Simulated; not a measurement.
**CHGeSi (doublet): one geometry, many settings**

What do other methods and options give for CHGeSi (doublet) at this geometry, and how long do they take?

Program: an electronic-structure code, Gaussian basis. Level of theory: the settings change from run to run. These are calculated values, not measurements.

22 further runs of the same task are left out: 10 that didn't finish, 12 set aside as unsound or not needed.

### 1 What is computed

The geometry is a PBE0/def2-TZVP stationary point (not a proven minimum) of the parent state, kept for this charge and spin. No spin-orbit coupling is included. The filled d shell of Ge may be among the frozen orbitals whatever the setting's name suggests; the logs give the count.

4 atoms, charge 0, spin multiplicity 2.

Atoms are counted from 1 here; the program's logs count them from 0.

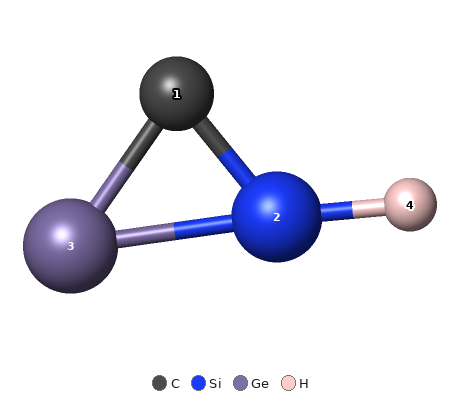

The structure; carbon dark grey, silicon blue, germanium purple, hydrogen pink; atoms are numbered from 1 in the order of the file.

### 2 CCSD(T) on ROHF/cc-pVDZ

File in.yaml:

```yaml
crystal:
  periodic: [false, false, false]
  atoms:
    - {symbol: C, position_ang: [0.000000, -1.295042, 0.783371]}
    - {symbol: Si, position_ang: [0.000000, 0.307666, 1.547779]}
    - {symbol: Ge, position_ang: [0.000000, 0.087954, -0.769988]}
    - {symbol: H, position_ang: [0.000000, 0.520279, 3.028890]}
basis:
  gaussian: {orbitals: cc-pVDZ}
magnetization: {spin_polarized: false, initial_magnetization: 1}
correlation: {method: ccsd_t, electrons: valence}
accuracy: high
scf: {lower_state_search: full}
```

Launch:

```bash
$ dft run in.yaml --threads 1 --pin off --events-out ev --progress --plain --max-ram 2393MiB
```

Output:

```text
Functional definition: HF
  name "HF"
  cite "Fock, Z. Phys. 61, 126 (1930) doi:10.1007/BF01340294"
  parent pbe
  exchange = exact_x
  correlation = 0
1364 factors; integrals over basis functions are off by at most 4.4e-9 eV
mean field evaluation 1: about -65373.6917 eV, gradient 2.6e1 eV
mean field evaluation 2: about -65373.7071 eV, gradient 2.6e1 eV
mean field evaluation 4: about -65376.4879 eV, gradient 3.2e0 eV
mean field evaluation 8: about -65376.7654 eV, gradient 2.0e-1 eV
mean field evaluation 16: about -65373.6905 eV, gradient 2.6e1 eV
mean field evaluation 32: about -65373.7811 eV, gradient 3.0e-5 eV
mean field evaluation 64: about -65375.0648 eV, gradient 1.6e-5 eV
mean field evaluation 96: about -65375.0647 eV, gradient 4.6e-2 eV
mean field evaluation 128: about -65375.0648 eV, gradient 1.4e-2 eV
mean field evaluation 160: about -65375.0648 eV, gradient 7.8e-3 eV
mean field evaluation 192: about -65375.0648 eV, gradient 7.9e-3 eV
mean field evaluation 224: about -65376.7657 eV, gradient 5.0e-6 eV
mean field evaluation 256: about -65373.7617 eV, gradient 4.6e-1 eV
mean field evaluation 288: about -65375.2432 eV, gradient 1.0e-3 eV
mean field evaluation 320: about -65372.4157 eV, gradient 2.4e0 eV
mean field evaluation 352: about -65373.6482 eV, gradient 9.1e-2 eV
mean field evaluation 384: about -65375.0648 eV, gradient 1.0e-2 eV
mean field evaluation 416: about -65372.8344 eV, gradient 3.5e-4 eV
mean field evaluation 448: about -65373.7799 eV, gradient 1.7e-1 eV
mean field evaluation 480: about -65375.6117 eV, gradient 1.8e0 eV
mean field evaluation 512: about -65373.6463 eV, gradient 1.5e-1 eV
mean field evaluation 544: about -65372.8344 eV, gradient 4.4e-3 eV
mean field evaluation 576: about -65375.2881 eV, gradient 7.9e-1 eV
mean field evaluation 608: about -65374.9518 eV, gradient 2.7e0 eV
mean field evaluation 640: about -65372.8353 eV, gradient 3.2e-1 eV
mean field evaluation 672: about -65373.2149 eV, gradient 2.8e-1 eV
mean field evaluation 704: about -65376.7655 eV, gradient 7.7e-2 eV
mean field evaluation 736: about -65372.7599 eV, gradient 2.5e0 eV
mean field evaluation 768: about -65373.5495 eV, gradient 5.5e0 eV
mean field evaluation 800: about -65371.8340 eV, gradient 1.5e0 eV
mean field -65376.76573438 eV, -2402.5518267750 hartree, gradient 7.5e-8 eV, S^2 0.750000; 16 other end points of the search recorded, 0 dependent functions left out
mean field evaluation 832: about -65377.0154 eV, gradient 2.4e-3 eV
mean field evaluation 864: about -65375.1503 eV, gradient 4.9e-1 eV
determinant -65376.76573438 eV, -2402.5518267750 hartree, with singles and doubles -65385.81191507 eV, -2402.8842677835 hartree
determinant -65375.24316333 eV, -2402.4958733211 hartree, with singles and doubles -65384.35370349 eV, -2402.8306794964 hartree
determinant -65375.06476217 eV, -2402.4893171995 hartree, with singles and doubles -65383.68713141 eV, -2402.8061834244 hartree
determinant -65373.78107532 eV, -2402.4421425779 hartree, with singles and doubles -65383.18699125 eV, -2402.7878036126 hartree
determinant -65373.64912737 eV, -2402.4372935798 hartree, with singles and doubles -65383.00527302 eV, -2402.7811255909 hartree
15 core orbitals not correlated: weight in the atoms' cores, before any rotation towards them, 1.000 or more for the frozen orbitals, at most 0.000 for the correlated occupied ones
reference -65376.76573438 eV, -2402.5518267750 hartree; 12, 11 occupied and 37, 38 virtual orbitals, 1364 factors
second order -8.18951250 eV of doubles, -0.09032406 eV of singles
cycle   1  -9.04541536 eV  change    7.7e-4 eV  update   5.0e-3
cycle   2  -9.04921155 eV  change   -3.8e-3 eV  update   3.9e-3
cycle   3  -9.04745486 eV  change    1.8e-3 eV  update   2.7e-3
cycle   4  -9.04974386 eV  change   -2.3e-3 eV  update   1.4e-3
cycle   5  -9.05128961 eV  change   -1.5e-3 eV  update   7.8e-4
cycle   6  -9.05177361 eV  change   -4.8e-4 eV  update   5.3e-4
cycle   7  -9.05109190 eV  change    6.8e-4 eV  update   3.0e-4
cycle   8  -9.05092049 eV  change    1.7e-4 eV  update   9.4e-5
cycle   9  -9.05098375 eV  change   -6.3e-5 eV  update   4.1e-5
cycle  10  -9.05101324 eV  change   -2.9e-5 eV  update   1.7e-5
cycle  11  -9.05100361 eV  change    9.6e-6 eV  update   9.6e-6
cycle  12  -9.05100551 eV  change   -1.9e-6 eV  update   4.3e-6
cycle  13  -9.05100524 eV  change    2.7e-7 eV  update   2.0e-6
cycle  14  -9.05100668 eV  change   -1.4e-6 eV  update   9.7e-7
cycle  15  -9.05100708 eV  change   -4.0e-7 eV  update   5.4e-7
cycle  16  -9.05100627 eV  change    8.2e-7 eV  update   3.1e-7
cycle  17  -9.05100605 eV  change    2.2e-7 eV  update   1.4e-7
cycle  18  -9.05100596 eV  change    8.7e-8 eV  update   8.8e-8
cycle  19  -9.05100600 eV  change   -3.9e-8 eV  update   6.0e-8
cycle  20  -9.05100606 eV  change   -5.4e-8 eV  update   4.4e-8
cycle  21  -9.05100585 eV  change    2.1e-7 eV  update   1.1e-7
cycle  22  -9.05100588 eV  change   -3.2e-8 eV  update   3.9e-8
cycle  23  -9.05100586 eV  change    2.3e-8 eV  update   1.6e-8
cycle  24  -9.05100586 eV  change   -5.8e-9 eV  update   7.6e-9
cycle  25  -9.05100586 eV  change    2.3e-9 eV  update   3.4e-9
cycle  26  -9.05100586 eV  change  -4.8e-10 eV  update   1.7e-9
perturbative correction -0.57624393 eV, -0.0211765737 hartree
Total energy: -65386.39298417 eV, -2402.9056216791 hartree
```

It took 50 s on 1 thread of Arm Neoverse V1, shared host; peak memory 0.31 GiB.

From the report: correlation -9.6272 eV; T1 0.033; largest double amplitude 0.10.

### 3 MP2 on ROHF/6-31G

in.yaml, as its differences from that of step 2:

```diff
@@ -8,6 +8,7 @@
 basis:
-  gaussian: {orbitals: cc-pVDZ}
+  gaussian: {orbitals: 6-31G}
 magnetization: {spin_polarized: false, initial_magnetization: 1}
-correlation: {method: ccsd_t, electrons: valence}
+correlation: {method: mp2, electrons: all}
 accuracy: high
-scf: {lower_state_search: full}
+scf: {lower_state_search: off}
+output: {forces: true}
```

Launched as before.

Output:

```text
Functional definition: HF
  name "HF"
  cite "Fock, Z. Phys. 61, 126 (1930) doi:10.1007/BF01340294"
  parent pbe
  exchange = exact_x
  correlation = 0
these checks for a lower state are left out or cut short: starts, cluster_reference, orbital_swaps, neighbouring_geometries, increment
1032 factors; integrals over basis functions are off by at most 4.7e-9 eV
mean field evaluation 1: about -65363.6235 eV, gradient 2.3e1 eV
mean field evaluation 2: about -65363.7243 eV, gradient 2.3e1 eV
mean field evaluation 4: about -65366.1342 eV, gradient 2.7e0 eV
mean field evaluation 8: about -65366.4032 eV, gradient 7.3e-1 eV
mean field evaluation 16: about -65366.4130 eV, gradient 1.3e-8 eV
mean field -65366.41304008 eV, -2402.1713722767 hartree, gradient 5.9e-8 eV, S^2 0.750000; 0 other end points of the search recorded, 0 dependent functions left out
reference -65366.41304008 eV, -2402.1713722767 hartree; 27, 26 occupied and 26, 27 virtual orbitals, 1032 factors
second order -10.94953996 eV of doubles, -0.05479699 eV of singles
the calculation of the forces begins
Total energy: -65377.41737703 eV, -2402.5757742006 hartree
Atom 0 at     0.000000    -1.295042     0.783371 Å, force    -0.000000     0.348107    -1.683646 eV/Å
Atom 1 at     0.000000     0.307666     1.547779 Å, force     0.000000     0.412983     2.543611 eV/Å
Atom 2 at     0.000000     0.087954    -0.769988 Å, force     0.000000    -1.150624    -1.069041 eV/Å
Atom 3 at     0.000000     0.520279     3.028890 Å, force    -0.000000     0.389534     0.209076 eV/Å
Dipole moment:     0.000000     0.335469     0.054454 e Å
Checks for a lower state left out: starts, cluster_reference, orbital_swaps, neighbouring_geometries, increment
```

Wall time 5.5 s (1 thread of Arm Neoverse V1, shared host).

### 4 MP2 on UHF/6-31G*

File in.yaml:

```yaml
crystal:
  periodic: [false, false, false]
  atoms:
    - {symbol: C, position_ang: [0.000000, -1.295042, 0.783371]}
    - {symbol: Si, position_ang: [0.000000, 0.307666, 1.547779]}
    - {symbol: Ge, position_ang: [0.000000, 0.087954, -0.769988]}
    - {symbol: H, position_ang: [0.000000, 0.520279, 3.028890]}
basis:
  gaussian: {orbitals: "6-31G*"}
magnetization: {spin_polarized: true, initial_magnetization: 1}
correlation: {method: mp2, electrons: outside_noble_gas}
accuracy: high
```

The command is unchanged.

Output:

```text
Functional definition: HF
  name "HF"
  cite "Fock, Z. Phys. 61, 126 (1930) doi:10.1007/BF01340294"
  parent pbe
  exchange = exact_x
  correlation = 0
1358 factors; integrals over basis functions are off by at most 3.8e-9 eV
mean field evaluation 1: about -65366.5540 eV, gradient 1.8e1 eV
mean field evaluation 2: about -65366.5958 eV, gradient 1.8e1 eV
mean field evaluation 4: about -65369.1441 eV, gradient 2.8e0 eV
mean field evaluation 8: about -65369.4095 eV, gradient 5.8e-1 eV
mean field evaluation 16: about -65369.4859 eV, gradient 1.0e-1 eV
mean field evaluation 32: about -65369.4502 eV, gradient 6.7e-1 eV
mean field -65369.48688759 eV, -2402.2843340891 hartree, gradient 6.7e-8 eV, S^2 1.001106; 7 other end points of the search recorded, 0 dependent functions left out
20 core orbitals not correlated: weight in the atoms' cores, before any rotation towards them, 1.000 or more for the frozen orbitals, at most 0.000 for the correlated occupied ones
reference -65369.48688759 eV, -2402.2843340891 hartree; 7, 6 occupied and 44, 45 virtual orbitals, 1358 factors
second order -6.97110623 eV of doubles, -0.00000000 eV of singles
Total energy: -65376.45799381 eV, -2402.5405175178 hartree
```

Wall time 6 s (1 thread of Arm Neoverse V1, shared host).

From the report: ⟨S²⟩ of the determinant 1.001 (pure doublet: 0.75).

### 5 All runs side by side

| level | correlated | functions | energy (eV) | time |
| --- | --- | --- | --- | --- |
| CCSD(T) on ROHF/cc-pVDZ | valence | 64 | -65386.3930 | 50 s |
| MP2 on ROHF/6-31G | all | 53 | -65377.4174 | 5.5 s |
| MP2 on UHF/6-31G* | outside noble gas | 71 | -65376.4580 | 6 s |

### 6 Outcome

```
quantity                          value
    runs                              3
quickest       MP2 on ROHF/6-31G, 5.5 s
 slowest  CCSD(T) on ROHF/cc-pVDZ, 50 s
```

In words: Total energies in different bases, with other cores or another treatment of relativity can't be set against each other. CCSD(T) on ROHF/cc-pVDZ took 9 times as long as MP2 on ROHF/6-31G; the jobs differ in more than the method.
